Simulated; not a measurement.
# CHNa (triplet): one geometry, many settings at scale of all distances = 1.290

What do other methods and options give for CHNa (triplet) at this geometry, and how long do they take?

Computed with an electronic-structure code, Gaussian basis. Level: the settings change from run to run.

29 further runs of the same task are left out: 16 for a known fault of the program, 10 that didn't finish, 3 set aside as unsound or not needed. Runs told in other sessions of the task aren't counted.

**1. The geometry**

The geometry derives from a PBE0/def2-TZVP stationary point (not a proven minimum). All distances are scaled together.

3 atoms, charge 0, spin multiplicity 3.

Atoms are counted from 1 here; the program's logs count them from 0.

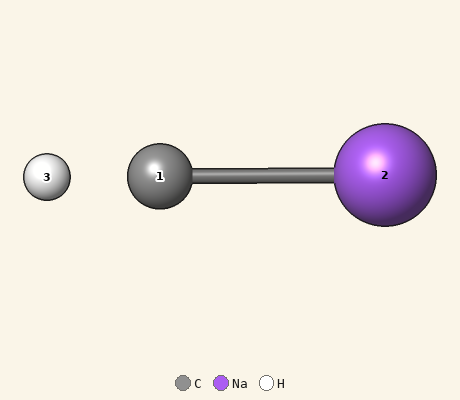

The geometry (carbon grey, sodium purple, hydrogen white); atoms are numbered from 1 in the order of the file.

**2. CCSDT on ROHF/6-31G**

in.yaml

```yaml
crystal:
  periodic: [false, false, false]
  atoms:
    - {symbol: C, position_ang: [0.000000, 0.000000, 0.467931]}
    - {symbol: Na, position_ang: [0.000000, 0.000000, -2.357453]}
    - {symbol: H, position_ang: [0.000000, 0.000000, 1.889522]}
basis:
  gaussian: {orbitals: 6-31G}
magnetization: {spin_polarized: false, initial_magnetization: 2}
correlation: {method: ccsdt, electrons: valence}
```

The run is started by

```console
> dft run in.yaml --threads 1 --pin off --events-out ev --progress --plain --max-ram 2393MiB
```

What it wrote, shortened:

```text
Functional definition: HF
  name "HF"
  cite "Fock, Z. Phys. 61, 126 (1930) doi:10.1007/BF01340294"
  parent pbe
[...]
492 factors; integrals over basis functions are off by at most 8.8e-8 eV
[...]
mean field -5444.80441566 eV, -200.0928716545 hartree, gradient 8.1e-7 eV, S^2 2.000000; 7 other end points of the search recorded, 0 dependent functions left out
[...]
determinant -5444.80441566 eV, -200.0928716545 hartree, with singles and doubles -5447.20538343 eV, -200.1811055925 hartree
determinant -5444.01571835 eV, -200.0638875628 hartree, with singles and doubles -5446.16437238 eV, -200.1428491421 hartree
determinant -5442.29432853 eV, -200.0006276538 hartree, with singles and doubles -5444.41661125 eV, -200.0786201053 hartree
determinant -5441.78629498 eV, -199.9819577653 hartree, with singles and doubles -5443.98462670 eV, -200.0627449658 hartree
2 core orbitals not correlated: weight in the atoms' cores, before any rotation towards them, 1.000 or more for the frozen orbitals, at most 0.000 for the correlated occupied ones
reference -5444.80441566 eV, -200.0928716545 hartree; 8, 6 occupied and 14, 16 virtual orbitals, 492 factors
second order -1.70330638 eV of doubles, -0.08314840 eV of singles
cycle   1  -2.11583055 eV  change   -3.3e-1 eV  update   8.4e-2
[...]
cycle  26  -2.49009196 eV  change   -1.2e-7 eV  update   5.5e-7
Total energy: -5447.29450762 eV, -200.1843808462 hartree
```

It took 3.4 s on 1 thread of Arm Neoverse V2, shared host.

From the report: correlation -2.4901 eV; T1 0.039; largest double amplitude 0.08.

**3. MRCISD+Q(2,3)/6-31G**

in.yaml, as its differences from that of step 2:

```diff
@@ -9,2 +9,2 @@
 magnetization: {spin_polarized: false, initial_magnetization: 2}
-correlation: {method: ccsdt, electrons: valence}
+correlation: {method: fic_mrcisd_q, electrons: valence, active_space: {window: {electrons: 2, orbitals: 3}}}
```

Launched as before.

What it wrote, shortened:

```text
Functional definition: HF
  name "HF"
  cite "Fock, Z. Phys. 61, 126 (1930) doi:10.1007/BF01340294"
  parent pbe
[...]
291 factors; integrals over basis functions are off by at most 3.2e-4 eV
[...]
mean field -5444.80433094 eV, -200.0928685410 hartree, gradient 2.2e-6 eV, S^2 2.000000; 4 other end points of the search recorded, 0 dependent functions left out
reference -5444.80433094 eV, -200.0928685410 hartree; 10, 8 occupied and 14, 16 virtual orbitals, 291 factors
state -5444.80433094 eV, -200.0928685410 hartree
contracted CI cycle   1: correlation 0.00000000 eV, 0.0000000000 hartree, residual 9.98e0 eV
contracted CI cycle   2: correlation -2.12119281 eV, -0.0779523979 hartree, residual 2.00e0 eV
contracted CI cycle   3: correlation -2.26520163 eV, -0.0832446246 hartree, residual 8.22e-1 eV
contracted CI cycle   4: correlation -2.28835714 eV, -0.0840955739 hartree, residual 3.18e-1 eV
[...]
contracted CI cycle   4: correlation -2.08222287 eV, -0.0765202790 hartree, residual 2.22e-1 eV
contracted CI cycle   5: correlation -2.08333175 eV, -0.0765610298 hartree, residual 6.95e-2 eV
contracted CI cycle   6: correlation -2.08345709 eV, -0.0765656360 hartree, residual 2.91e-2 eV
contracted CI cycle   7: correlation -2.08347965 eV, -0.0765664649 hartree, residual 1.32e-2 eV
contracted CI cycle   8: correlation -2.08348401 eV, -0.0765666250 hartree, residual 5.04e-3 eV
contracted CI cycle   9: correlation -2.08348456 eV, -0.0765666454 hartree, residual 2.19e-3 eV
contracted CI cycle  10: correlation -2.08348466 eV, -0.0765666492 hartree, residual 1.07e-3 eV
state -5444.01565927 eV, -200.0638853918 hartree; corrected -5446.24063544 eV, -200.1456517580 hartree
state -5444.80433094 eV, -200.0928685410 hartree; corrected -5447.30496208 eV, -200.1847650406 hartree
WARN: 1 active orbitals are nearly empty or full. The corrections depend on them more than the energy does, and are more stable in an active space without them
Total energy: -5447.30496208 eV, -200.1847650406 hartree
```

Wall time 0.75 s (1 thread of Arm Neoverse V2, shared host).

From the report: 2 determinants; active occupations 1.00, 1.00, 0.00. The report marks this result as in doubt.

**4. MRCISD+Q(relaxed)(2,3)/cc-pVDZ**

in.yaml

```yaml
crystal:
  periodic: [false, false, false]
  atoms:
    - {symbol: C, position_ang: [0.000000, 0.000000, 0.467931]}
    - {symbol: Na, position_ang: [0.000000, 0.000000, -2.357453]}
    - {symbol: H, position_ang: [0.000000, 0.000000, 1.889522]}
basis:
  gaussian: {orbitals: cc-pVDZ}
magnetization: {spin_polarized: false, initial_magnetization: 2}
correlation: {method: fic_mrcisd_q_relaxed, electrons: outside_noble_gas, active_space: {window: {electrons: 2, orbitals: 3}}}
```

The command is unchanged.

What it wrote, shortened:

```text
Functional definition: HF
  name "HF"
  cite "Fock, Z. Phys. 61, 126 (1930) doi:10.1007/BF01340294"
  parent pbe
[...]
344 factors; integrals over basis functions are off by at most 1.3e-3 eV
[...]
mean field -5445.61686512 eV, -200.1227286214 hartree, gradient 2.5e-6 eV, S^2 2.000000; 2 other end points of the search recorded, 0 dependent functions left out
reference -5445.61686512 eV, -200.1227286214 hartree; 10, 8 occupied and 27, 29 virtual orbitals, 344 factors
state -5445.61686512 eV, -200.1227286214 hartree
contracted CI cycle   1: correlation 0.00000000 eV, 0.0000000000 hartree, residual 1.40e1 eV
contracted CI cycle   2: correlation -3.35048821 eV, -0.1231281706 hartree, residual 2.02e0 eV
contracted CI cycle   3: correlation -3.45167983 eV, -0.1268468940 hartree, residual 6.24e-1 eV
contracted CI cycle   4: correlation -3.46250795 eV, -0.1272448203 hartree, residual 2.22e-1 eV
[...]
contracted CI cycle   4: correlation -3.13321712 eV, -0.1151436055 hartree, residual 2.39e-1 eV
contracted CI cycle   5: correlation -3.13449589 eV, -0.1151905993 hartree, residual 8.25e-2 eV
contracted CI cycle   6: correlation -3.13466976 eV, -0.1151969890 hartree, residual 3.21e-2 eV
contracted CI cycle   7: correlation -3.13470068 eV, -0.1151981252 hartree, residual 1.36e-2 eV
contracted CI cycle   8: correlation -3.13470598 eV, -0.1151983200 hartree, residual 5.18e-3 eV
contracted CI cycle   9: correlation -3.13470669 eV, -0.1151983460 hartree, residual 1.94e-3 eV
contracted CI cycle  10: correlation -3.13470678 eV, -0.1151983495 hartree, residual 6.87e-4 eV
state -5444.72803768 eV, -200.0900648156 hartree; corrected -5448.10804169 eV, -200.2142776718 hartree
state -5445.61686512 eV, -200.1227286214 hartree; corrected -5449.36852747 eV, -200.2605996698 hartree
WARN: 1 active orbitals are nearly empty or full. The corrections depend on them more than the energy does, and are more stable in an active space without them
Total energy: -5449.36852747 eV, -200.2605996698 hartree
```

It took 0.99 s on 1 thread of Arm Neoverse V2, shared host.

From the report: 2 determinants; active occupations 1.00, 1.00, 0.00. The report marks this result as in doubt.

**5. CCSDT(Q)/B on ROHF/6-31G**

in.yaml

```yaml
crystal:
  periodic: [false, false, false]
  atoms:
    - {symbol: C, position_ang: [0.000000, 0.000000, 0.467931]}
    - {symbol: Na, position_ang: [0.000000, 0.000000, -2.357453]}
    - {symbol: H, position_ang: [0.000000, 0.000000, 1.889522]}
basis:
  gaussian: {orbitals: 6-31G}
magnetization: {spin_polarized: false, initial_magnetization: 2}
correlation: {method: ccsdt_q_b, electrons: outside_noble_gas}
```

The command is unchanged.

What it wrote, shortened:

```text
Functional definition: HF
  name "HF"
  cite "Fock, Z. Phys. 61, 126 (1930) doi:10.1007/BF01340294"
  parent pbe
[...]
492 factors; integrals over basis functions are off by at most 8.8e-8 eV
[...]
mean field -5444.80441566 eV, -200.0928716545 hartree, gradient 8.1e-7 eV, S^2 2.000000; 7 other end points of the search recorded, 0 dependent functions left out
[...]
determinant -5444.80441566 eV, -200.0928716545 hartree, with singles and doubles -5447.16605874 eV, -200.1796604368 hartree
determinant -5444.01571835 eV, -200.0638875628 hartree, with singles and doubles -5446.12081942 eV, -200.1412486004 hartree
determinant -5442.29432853 eV, -200.0006276538 hartree, with singles and doubles -5444.37873508 eV, -200.0772281819 hartree
determinant -5441.78629498 eV, -199.9819577653 hartree, with singles and doubles -5443.94670014 eV, -200.0613511907 hartree
6 core orbitals not correlated: weight in the atoms' cores, before any rotation towards them, 1.000 or more for the frozen orbitals, at most 0.000 for the correlated occupied ones
reference -5444.80441566 eV, -200.0928716545 hartree; 4, 2 occupied and 14, 16 virtual orbitals, 492 factors
second order -1.66300077 eV of doubles, -0.08314816 eV of singles
cycle   1  -2.07790658 eV  change   -3.3e-1 eV  update   8.4e-2
[...]
cycle  26  -2.44930599 eV  change   -1.7e-7 eV  update   4.7e-7
perturbative correction -0.00563067 eV, -0.0002069233 hartree
Total energy: -5447.25935232 eV, -200.1830889127 hartree
```

Wall time 2.3 s (1 thread of Arm Neoverse V2, shared host).

From the report: correlation -2.4549 eV; T1 0.059; largest double amplitude 0.08.

**6. CCSDT(Q)/B on UHF/STO-3G**

in.yaml

```yaml
crystal:
  periodic: [false, false, false]
  atoms:
    - {symbol: C, position_ang: [0.000000, 0.000000, 0.467931]}
    - {symbol: Na, position_ang: [0.000000, 0.000000, -2.357453]}
    - {symbol: H, position_ang: [0.000000, 0.000000, 1.889522]}
basis:
  gaussian: {orbitals: STO-3G}
magnetization: {spin_polarized: true, initial_magnetization: 2}
correlation: {method: ccsdt_q_b, electrons: valence, diis_vectors: 2}
scf: {lower_state_search: off}
output: {forces: true}
```

Launched as before.

What it wrote, shortened:

```text
Functional definition: HF
  name "HF"
  cite "Fock, Z. Phys. 61, 126 (1930) doi:10.1007/BF01340294"
  parent pbe
[...]
226 factors; integrals over basis functions are off by at most 1.5e-7 eV
[...]
mean field -5375.70496648 eV, -197.5535137346 hartree, gradient 2.0e-6 eV, S^2 2.051197; 0 other end points of the search recorded, 0 dependent functions left out
2 core orbitals not correlated: weight in the atoms' cores, before any rotation towards them, 1.000 or more for the frozen orbitals, at most 0.000 for the correlated occupied ones
reference -5375.70496648 eV, -197.5535137346 hartree; 8, 6 occupied and 5, 7 virtual orbitals, 226 factors
second order -1.62799692 eV of doubles, -0.00000000 eV of singles
cycle   1  -1.82080668 eV  change   -1.9e-1 eV  update   5.7e-2
[...]
cycle  36  -2.12161081 eV  change    4.8e-7 eV  update   5.5e-7
perturbative correction 0.00196896 eV, 0.0000723579 hartree
[...]
Total energy: -5377.82460833 eV, -197.6314091358 hartree
Atom 0 at     0.000000     0.000000     0.467931 Å, force    -0.000000     0.000000     0.615565 eV/Å
Atom 1 at     0.000000     0.000000    -2.357453 Å, force    -0.000000    -0.000000     3.494445 eV/Å
Atom 2 at     0.000000     0.000000     1.889522 Å, force     0.000000     0.000000    -4.110010 eV/Å
Dipole moment:     0.000000    -0.000000    -2.446980 e Å
Checks for a lower state left out: starts, cluster_reference, orbital_swaps, neighbouring_geometries, increment
```

Run time: 12 s. Hardware: 1 thread of Arm Neoverse V2, shared host; peak memory 0.34 GiB.

From the report: ⟨S²⟩ of the determinant 2.051 (pure triplet: 2.00); correlation -2.1196 eV; T1 0.016; largest double amplitude 0.08.

**7. The runs in one table**

Where basis and cores are those of an earlier FCI/cc-pVDZ run (-5449.3620 eV), and the records show the same count of frozen orbitals and kind of state, the miss against it is given; a blank cell means that this couldn't be shown. † marks a result that the program doubts.

```csv
level,correlated,functions,energy (eV),from FCI (meV),time
CCSDT on ROHF/6-31G,valence,24,-5447.2945,,3.4 s
"MRCISD+Q(2,3)/6-31G †",valence,24,-5447.3050,,0.75 s
"MRCISD+Q(relaxed)(2,3)/cc-pVDZ †",outside noble gas,37,-5449.3685,-6.5,0.99 s
CCSDT(Q)/B on ROHF/6-31G,outside noble gas,24,-5447.2594,,2.3 s
CCSDT(Q)/B on UHF/STO-3G,valence,15,-5377.8246,,12 s
```

**8. Summary of results**

| quantity | value |
| --- | --- |
| runs | 5 |
| quickest | MRCISD+Q(2,3)/6-31G †, 0.75 s |
| slowest | CCSDT(Q)/B on UHF/STO-3G, 12 s |

In words: Total energies in different bases, with other cores or another treatment of relativity can't be set against each other. CCSDT(Q)/B on UHF/STO-3G took 16 times as long as MRCISD+Q(2,3)/6-31G †; the jobs differ in more than the method.
